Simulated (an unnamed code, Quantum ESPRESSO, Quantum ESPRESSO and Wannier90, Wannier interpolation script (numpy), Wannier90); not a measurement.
# VS2: intrinsic Hall effects

How large a transverse current does the Berry curvature of VS2 drive, and how does it follow the filling?

Main program and level: Quantum ESPRESSO and Wannier90; PBE, plane waves, spinors with spin–orbit coupling; Wannier interpolation.

**1. The starting structure**

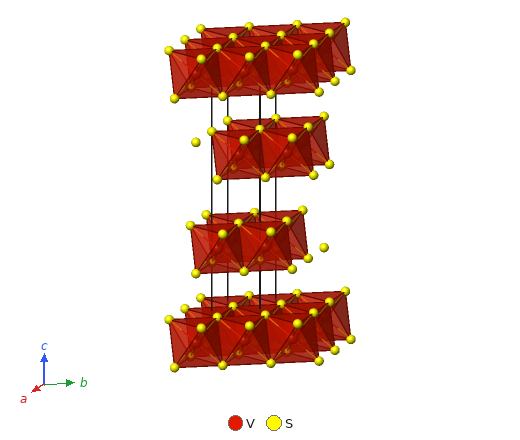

The starting structure, seen slightly off an axis (vanadium red, sulfur yellow). 2×2×1 cells are drawn. This picture shows the conventional cell, with its axes. Bonds to atoms that aren't drawn are left out. Some periodic images of atoms are drawn too.

The cell is taken from the Materials Project. The cell comes from a database of computed structures and need not be a phase that has been made.

**2. The state with spin–orbit coupling**

Without spin–orbit coupling the anomalous Hall conductivity of a collinear magnet vanishes, so the run uses two-component states. It also sets the energy scale for the windows of the Wannier step. With the coupling on, the direction of the moments lowers the symmetry and decides which components may be finite.

Starting order: parallel moments, majority spin along (0.00, 0.00, 1.00).

scf.in reads:

```
&control
  calculation = 'scf', prefix = 'w', outdir = './tmp', pseudo_dir = './pseudo'
/
&system
  ibrav = 0, nat = 3, ntyp = 2
  ecutwfc = 71
  occupations = 'smearing', smearing = 'fd', degauss = 0.003675
  nbnd = 39
  noncolin = .true., lspinorb = .true.
  starting_magnetization(1) = 0.231, angle1(1) = 0.0000, angle2(1) = 0.0000
/
&electrons
  conv_thr = 1e-09, mixing_beta = 0.4, mixing_mode = 'plain', electron_maxstep = 100
/
CELL_PARAMETERS angstrom
 1.63427494 0.94354908 6.14134212
 -1.63427494 0.94354908 6.14134212
 0.00000000 -1.88709815 6.14134212
ATOMIC_SPECIES
 V 1.0 V.upf
 S 1.0 S.upf
ATOMIC_POSITIONS crystal
 V 0.00000000 0.00000000 0.00000000
 S 0.74390663 0.74390663 0.74390663
 S 0.25609337 0.25609337 0.25609337
K_POINTS automatic
 8 8 8 0 0 0
```

Run with:

```
$ OMP_NUM_THREADS=1 mpirun -n 4 pw.x -nk 4 -in scf.in > scf.out
```

The program printed:

```text
[excerpt: banner, timings and solver notes left out]
Program PWSCF v.7.5 starts
     bravais-lattice index     =            0
     lattice parameter (alat)  =      12.1410  a.u.
     unit-cell volume          =     383.4430 (a.u.)^3
     number of atoms/cell      =            3
     number of atomic types    =            2
     number of electrons       =        25.00
     number of Kohn-Sham states=           39
     kinetic-energy cutoff     =      71.0000  Ry
     charge density cutoff     =     284.0000  Ry
     scf convergence threshold =      1.0E-09
     mixing beta               =       0.4000
     number of iterations used =            8  plain     mixing
     Exchange-correlation= PBE
                           (   1   4   3   4   0   0   0)
     Noncollinear calculation with spin-orbit
     celldm(1)=  12.140990  celldm(2)=   0.000000  celldm(3)=   0.000000
     celldm(4)=   0.000000  celldm(5)=   0.000000  celldm(6)=   0.000000
     crystal axes: (cart. coord. in units of alat)
               a(1) = (   0.254372   0.146862   0.955890 )
               a(2) = (  -0.254372   0.146862   0.955890 )
               a(3) = (   0.000000  -0.293724   0.955890 )
     reciprocal axes: (cart. coord. in units 2 pi/alat)
               b(1) = (  1.965623  1.134853  0.348715 )
               b(2) = ( -1.965623  1.134853  0.348715 )
               b(3) = (  0.000000 -2.269705  0.348715 )
     PseudoPot. # 1 for V  read from file:
     ./pseudo/V.upf
     Pseudo is Norm-conserving + core correction, Zval = 13.0
     Generated using ONCVPSP code by D. R. Hamann
     PseudoPot. # 2 for S  read from file:
     ./pseudo/S.upf
     Pseudo is Norm-conserving + core correction, Zval =  6.0
     Generated using ONCVPSP code by D. R. Hamann
     atomic species   valence    mass     pseudopotential
     V                13.00     1.00000     V ( 1.00)
     S                 6.00     1.00000     S ( 1.00)
     12 Sym. Ops., with inversion, found
   Cartesian axes
     site n.     atom                  positions (alat units)
         1        V      tau(   1) = (   0.0000000   0.0000000   0.0000000  )
         2        S      tau(   2) = (   0.0000000   0.0000000   2.1332794  )
         3        S      tau(   3) = (   0.0000000   0.0000000   0.7343915  )
     number of k points=    65  Fermi-Dirac smearing, width (Ry)=  0.0037
                       cart. coord. in units 2pi/alat
        k(    1) = (   0.0000000   0.0000000   0.0000000), wk =   0.0019531
[... cut ...]
     7.1973   7.9233   8.5086   8.8406   9.1438   9.5518  10.0014  10.3414
    10.8228  11.0502  15.4151  15.5251  15.9472  16.0771  16.1387
          k = 1.7199 0.9930-0.2179 (  3892 PWs)   bands (ev):
   -57.4200 -56.5965 -31.6536 -31.4235 -30.9860 -30.5226 -30.1946 -30.1897
    -6.1111  -6.0858  -5.1354  -5.0839   3.2056   3.3731   4.0435   4.1681
     4.8141   4.9994   5.8761   5.9490   6.2767   6.4802   6.7487   7.1372
     7.5720   8.2955   8.3653   8.6927   8.8031   9.3189  10.4334  10.6641
    10.9248  11.1129  15.2148  15.3169  16.6356  16.6945  17.2294
          k = 1.7199 0.7093-0.1744 (  3872 PWs)   bands (ev):
   -57.4173 -56.5937 -31.6683 -31.4240 -31.0030 -30.5346 -30.2121 -30.1861
    -5.7293  -5.6991  -4.9570  -4.9047   3.4827   3.5842   3.6146   3.7706
     4.7254   4.8727   5.3116   5.4570   5.7288   5.9755   6.4260   6.4905
     7.5646   8.3445   8.4095   8.8328   8.8866   9.5965  10.2580  10.4830
    10.5377  10.7102  15.9195  16.0465  16.9399  16.9724  17.0371
          k = 0.0000 0.0000-0.5231 (  3908 PWs)   bands (ev):
   -57.4216 -56.5982 -31.6451 -31.4233 -30.9760 -30.5156 -30.1919 -30.1841
    -6.3122  -6.2891  -5.2413  -5.1904   3.0114   3.1854   4.7332   4.7460
     4.9326   4.9522   5.2575   5.2644   7.2275   7.2309   7.8793   7.9579
     7.9679   8.0464   8.0961   8.1057   8.1822   8.9614  11.0522  11.0855
    11.2365  11.2657  14.4169  14.5250  16.4341  16.5345  17.1833
     the Fermi energy is     7.9008 ev
!    total energy              =    -191.93474727 Ry
     estimated scf accuracy    <          4.3E-10 Ry
     smearing contrib. (-TS)   =      -0.00077686 Ry
     internal energy E=F+TS    =    -191.93397041 Ry
     The total energy is F=E-TS. E is the sum of the following terms:
     one-electron contribution =    -124.08577558 Ry
     hartree contribution      =      70.21659108 Ry
     xc contribution           =     -35.52930157 Ry
     ewald contribution        =    -102.53548433 Ry
     total magnetization       =     0.00     0.00     0.72 Bohr mag/cell
     absolute magnetization    =     1.00 Bohr mag/cell
     convergence has been achieved in  15 iterations
     XML data file, charge density, pseudopotentials, collected wavefunctions
     Called by init_run:
     Called by electrons:
     Called by c_bands:
     Called by *egterg:
     Called by h_psi:
                                        0.00s GPU  (    1226 calls)
     General routines
     Parallel routines
=------------------------------------------------------------------------------=
   JOB DONE.
=------------------------------------------------------------------------------=
=------------------------------------------------------------------------------=
   JOB DONE.
=------------------------------------------------------------------------------=
```

The job ended after 8.7 min (4 MPI ranks of Arm Neoverse V1, shared host; 35 min of CPU time).

This step gave:

| Item | Value |
| --- | --- |
| Fermi energy | 7.901 eV |
| magnetization | 0, 0, 0.72 μB |
| absolute magnetization | 1 μB |

Spin moment in the sphere by atom:

| atom | x (μB) | y (μB) | z (μB) | size |
| --- | --- | --- | --- | --- |
| V1 | 0.000 | 0.000 | 0.695 | 0.695 |
| S2 | 0.000 | 0.000 | -0.047 | 0.047 |
| S3 | 0.000 | 0.000 | -0.047 | 0.047 |

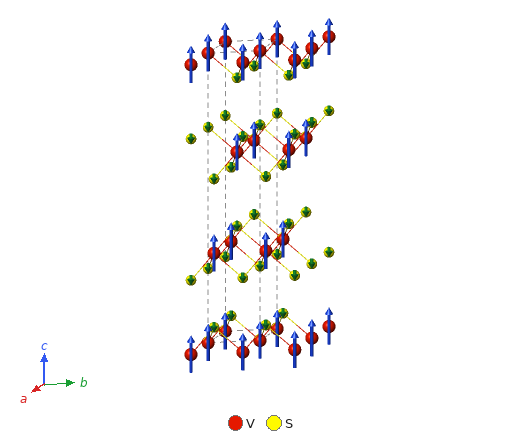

Spin moment in the sphere as arrows, the longest 0.695 μB. Each arrow also spans its atom, so small moments look longer than they are. The two directions have two colours. Bonds to atoms that aren't drawn are left out. 2×2×1 conventional cells are drawn. Some periodic images of atoms are drawn too.

The largest moment ends at 0.69 μB, far under the largest typed one.

**3. Reference path**

A path that lies mostly off the mesh serves as the test of the interpolation.

bands.in reads:

```
&control
  calculation = 'bands', prefix = 'w', outdir = './tmp', pseudo_dir = './pseudo', verbosity = 'low'
/
&system
  ibrav = 0, nat = 3, ntyp = 2
  ecutwfc = 71
  occupations = 'smearing', smearing = 'fd', degauss = 0.003675
  nbnd = 39
  noncolin = .true., lspinorb = .true.
  starting_magnetization(1) = 0.231, angle1(1) = 0.0000, angle2(1) = 0.0000
/
&electrons
  conv_thr = 1e-09, mixing_beta = 0.4, mixing_mode = 'plain', electron_maxstep = 100, diago_full_acc = .true.
/
CELL_PARAMETERS angstrom
 1.63427494 0.94354908 6.14134212
 -1.63427494 0.94354908 6.14134212
 0.00000000 -1.88709815 6.14134212
ATOMIC_SPECIES
 V 1.0 V.upf
 S 1.0 S.upf
ATOMIC_POSITIONS crystal
 V 0.00000000 0.00000000 0.00000000
 S 0.74390663 0.74390663 0.74390663
 S 0.25609337 0.25609337 0.25609337
K_POINTS crystal_b
6
 0.00000000 0.00000000 0.00000000 10
 0.50000000 0.50000000 0.50000000 10
 0.81759672 0.18240328 0.50000000 10
 0.50000000 -0.18240328 0.18240328 10
 0.50000000 -0.00000000 0.00000000 10
 0.00000000 0.00000000 0.00000000 10
```

Run with:

```
$ OMP_NUM_THREADS=1 mpirun -n 4 pw.x -nk 4 -in bands.in > bands.out
```

The program printed:

```text
[excerpt: banner, timings and solver notes left out]
[banner, memory and clock lines left out]
     bravais-lattice index     =            0
     lattice parameter (alat)  =      12.1410  a.u.
     unit-cell volume          =     383.4430 (a.u.)^3
     number of atoms/cell      =            3
     number of atomic types    =            2
     number of electrons       =        25.00
     number of Kohn-Sham states=           39
     kinetic-energy cutoff     =      71.0000  Ry
     charge density cutoff     =     284.0000  Ry
     Exchange-correlation= PBE
[...]
11.0623  11.1567  14.5405  14.6632  14.7114  14.8245  17.3277
          k = 0.0000 0.0000 0.0000 (  3871 PWs)   bands (ev):
   -57.4215 -56.5980 -31.6453 -31.4235 -30.9762 -30.5158 -30.1920 -30.1843
    -6.4668  -6.4441  -4.9802  -4.9246   2.1253   2.2493   4.7197   4.7331
     4.9166   4.9366   6.9598   6.9773   7.2247   7.2277   7.6306   7.9496
     8.0267   8.0395   8.1030   8.1033   8.1167   8.4278  10.9863  11.0195
    11.1724  11.2016  14.3482  14.4751  14.5892  14.7027  17.4030
     XML data file, pseudopotentials, collected wavefunctions
                                        0.00s GPU  (    1555 calls)
                                        0.00s GPU  (    1555 calls)
```

Run time: 4.5 min. Hardware: 4 MPI ranks.

**4. Non-self-consistent run**

This interface needs every point of a uniform mesh, without symmetry, and many empty states for the outer window.

nscf.in reads:

```
&control
  calculation = 'nscf', prefix = 'w', outdir = './tmp', pseudo_dir = './pseudo', verbosity = 'low'
/
&system
  ibrav = 0, nat = 3, ntyp = 2
  ecutwfc = 71
  occupations = 'smearing', smearing = 'fd', degauss = 0.003675
  nbnd = 52
  noncolin = .true., lspinorb = .true.
  starting_magnetization(1) = 0.231, angle1(1) = 0.0000, angle2(1) = 0.0000
  nosym = .true., noinv = .true.
/
&electrons
  conv_thr = 1e-09, mixing_beta = 0.4, mixing_mode = 'plain', electron_maxstep = 100, diago_full_acc = .true.
/
CELL_PARAMETERS angstrom
 1.63427494 0.94354908 6.14134212
 -1.63427494 0.94354908 6.14134212
 0.00000000 -1.88709815 6.14134212
ATOMIC_SPECIES
 V 1.0 V.upf
 S 1.0 S.upf
ATOMIC_POSITIONS crystal
 V 0.00000000 0.00000000 0.00000000
 S 0.74390663 0.74390663 0.74390663
 S 0.25609337 0.25609337 0.25609337
K_POINTS crystal
125
 0.0000000000 0.0000000000 0.0000000000 0.00800000
 0.0000000000 0.0000000000 0.2000000000 0.00800000
 0.0000000000 0.0000000000 0.4000000000 0.00800000
 ... (the rest of the uniform mesh)
```

Run with:

```
$ OMP_NUM_THREADS=1 mpirun -n 4 pw.x -nk 4 -in nscf.in > nscf.out
```

The program printed:

```text
[excerpt: banner, timings and solver notes left out]
[banner, memory and clock lines left out]
     bravais-lattice index     =            0
     lattice parameter (alat)  =      12.1410  a.u.
     unit-cell volume          =     383.4430 (a.u.)^3
     number of atoms/cell      =            3
     number of atomic types    =            2
     number of electrons       =        25.00
     number of Kohn-Sham states=           52
     kinetic-energy cutoff     =      71.0000  Ry
     charge density cutoff     =     284.0000  Ry
[...]
./tmp/w.save/charge-density
     Starting wfcs are   36 randomized atomic wfcs +   16 random wfcs
     Band Structure Calculation
     c_bands:  1 eigenvalues not converged
     c_bands:  1 eigenvalues not converged
     End of band structure calculation
     Number of k-points >= 100: set verbosity='high' to print the bands.
     the Fermi energy is     7.8390 ev
     (compare with:     7.9008 eV, computed in scf)
     XML data file, pseudopotentials, collected wavefunctions
                                        0.00s GPU  (    1893 calls)
                                        0.00s GPU  (    1893 calls)
```

The job ended after 14 min (4 MPI ranks; 56 min of CPU time).

**5. The interface to Wannier90**

Overlaps between neighbouring points give spreads and the position operator; the spin matrices serve the spin current.

pw2wan.in reads:

```
&inputpp
  outdir = './tmp', prefix = 'w', seedname = 'w'
  write_mmn = .true., write_amn = .true., write_spn = .true., spn_formatted = .true.
/
```

Run with:

```
$ OMP_NUM_THREADS=1 mpirun -n 4 pw2wannier90.x -in pw2wan.in > pw2wannier90.out
```

The program printed:

```text
[excerpt: banner, timings and solver notes left out]
[banner, memory and clock lines left out]
     Reading nscf_save data
     ./tmp/w.save/
     IMPORTANT: XC functional enforced from input :
     Exchange-correlation= PBE
                           (   1   4   3   4   0   0   0)
     Any further DFT definition will be discarded
     Please, verify this is what you really want
     Reading collected, re-writing distributed wavefunctions
      Spin CASE ( non-collinear )
  Wannier mode is: standalone
  -----------------
  *** Reading nnkp
  -----------------
[...]
0.000000    0.000000    0.000000  2  1  1    1.000000
[... cut ...]
  *** Compute  A projections
  Number of local k points =      125
  AMN calculated
  ---------------
  *** Compute  M
  ---------------
  Number of local k points =      125
  MMN calculated
  ------------------
  *** Compute  Spin
  ------------------
  Number of local k points =      125
  SPIN calculated
  *** Orbital terms are not computed
  *** SHC terms are not computed
  ----------------
  *** Write bands
  ----------------
  *** Plot info is not printed
  *** Parity info is not printed
  ------------
  *** Stop pp
  ------------
     Internal routines:
     Internal routines:
```

Wall time 88 s (4 MPI ranks).

**6. A changed input**

This run tests a mistake that is easy to make.

w.win reads:

```
num_wann = 26
num_bands = 44
exclude_bands = 1-8
dis_win_max = 19.97
dis_froz_max = 10.9
dis_num_iter = 200
dis_conv_tol = 1e-7
dis_mix_ratio = 0.8
num_iter = 200
conv_tol = 1e-6
conv_window = 4
num_print_cycles = 50
guiding_centres = true
spinors = true
spn_formatted = true
write_u_matrices = true
begin projections
f=0.000000,0.000000,0.000000:s;d
f=0.743907,0.743907,0.743907:s;p
f=0.256093,0.256093,0.256093:s;p
end projections
begin unit_cell_cart
ang
 1.63427494 0.94354908 6.14134212
 -1.63427494 0.94354908 6.14134212
 0.00000000 -1.88709815 6.14134212
end unit_cell_cart
begin atoms_frac
V 0.00000000 0.00000000 0.00000000
S 0.74390663 0.74390663 0.74390663
S 0.25609337 0.25609337 0.25609337
end atoms_frac
mp_grid = 5 5 5
begin kpoints
 0.0000000000 0.0000000000 0.0000000000
 0.0000000000 0.0000000000 0.2000000000
 0.0000000000 0.0000000000 0.4000000000
 ... (the rest of the uniform mesh)
end kpoints
```

Run with:

```
$ OMP_NUM_THREADS=1 wannier90.x w > wannier90_bad.out
```

The program printed:

```text
[excerpt: banners, tables of k-points and intermediate centres left out]
                                    SYSTEM
                                    ------
                              Lattice Vectors (Ang)
                    a_1     1.634275   0.943549   6.141342
                    a_2    -1.634275   0.943549   6.141342
                    a_3     0.000000  -1.887098   6.141342
                   Unit Cell Volume:      56.82038  (Ang^3)
                        Reciprocal-Space Vectors (Ang^-1)
                    b_1     1.922316   1.109850   0.341032
                    b_2    -1.922316   1.109850   0.341032
                    b_3     0.000000  -2.219699   0.341032
 *----------------------------------------------------------------------------*
 |   Site       Fractional Coordinate          Cartesian Coordinate (Ang)     |
 +----------------------------------------------------------------------------+
 | v    1   0.00000   0.00000   0.00000   |    0.00000   0.00000   0.00000    |
 | s    1   0.74391   0.74391   0.74391   |   -0.00000   0.00000  13.70576    |
 | s    2   0.25609   0.25609   0.25609   |   -0.00000   0.00000   4.71827    |
 *----------------------------------------------------------------------------*
                                ------------
[... cut ...]
 *------------------------------- DISENTANGLE --------------------------------*
 |  Using band disentanglement                :                 T             |
 |  Total number of iterations                :               200             |
 |  Mixing ratio                              :             0.800             |
 |  Convergence tolerence                     :         1.000E-07             |
 |  Convergence window                        :                 3             |
 *----------------------------------------------------------------------------*
 *---------------------------------- K-MESH ----------------------------------*
 +----------------------------------------------------------------------------+
 |                    Distance to Nearest-Neighbour Shells                    |
 |                    ------------------------------------                    |
 |          Shell             Distance (Ang^-1)          Multiplicity         |
 |          -----             -----------------          ------------         |
 +----------------------------------------------------------------------------+
 | The b-vectors are chosen automatically                                     |
 | The following shells are used:                       1,  3                 |
 +----------------------------------------------------------------------------+
 |                        Shell   # Nearest-Neighbours                        |
 |                        -----   --------------------                        |
 |                          1               2                                 |
 |                          2               6                                 |
 +----------------------------------------------------------------------------+
 | Completeness relation is fully satisfied [Eq. (B1), PRB 56, 12847 (1997)]  |
 +----------------------------------------------------------------------------+
 |                  b_k Vectors (Ang^-1) and Weights (Ang^2)                  |
 |                  ----------------------------------------                  |
 |            No.         b_k(x)      b_k(y)      b_k(z)        w_b           |
 |            ---        --------------------------------     --------        |
 +----------------------------------------------------------------------------+
 |                           b_k Directions (Ang^-1)                          |
 |                           -----------------------                          |
 |            No.           x           y           z                         |
 |            ---        --------------------------------                     |
 +----------------------------------------------------------------------------+
 Starting a new Wannier90 calculation ...
 Reading overlaps from w.mmn
 Reading projections from w.amn
 Exiting.......
 w.amn has too many projections to be used without selecting a subset
 (rank: 0)
```

Hardware: 1 MPI rank.

The program refused the input before any cycle.

The program's message: “w.amn has too many projections to be used without selecting a subset”

The fault put into the input: num_wann against the projections.

The number of functions must equal the number of projections that were written, unless a subset of them is selected.

(Continued in part 2 of 3.)

[Logs and program files are shortened in this print: banners, set-up blocks, solver, clock and traceback lines can be left out without a mark of their own.]

[Logs are printed without paths, hosts, clocks, repeated set-up lines and the standing remarks that a program may print on its own settings, such as how far it seeks lower states.]

[Hosts, paths, dates, database ids (printed as entryN), source tags and the programs' standing remarks are cut or masked in the printed files.]

[Where a cell is said to come from a database of computed structures, the database is the Materials Project.]

[Lattice constants of own cells that a recipe calls measured were typed without a cited source.]
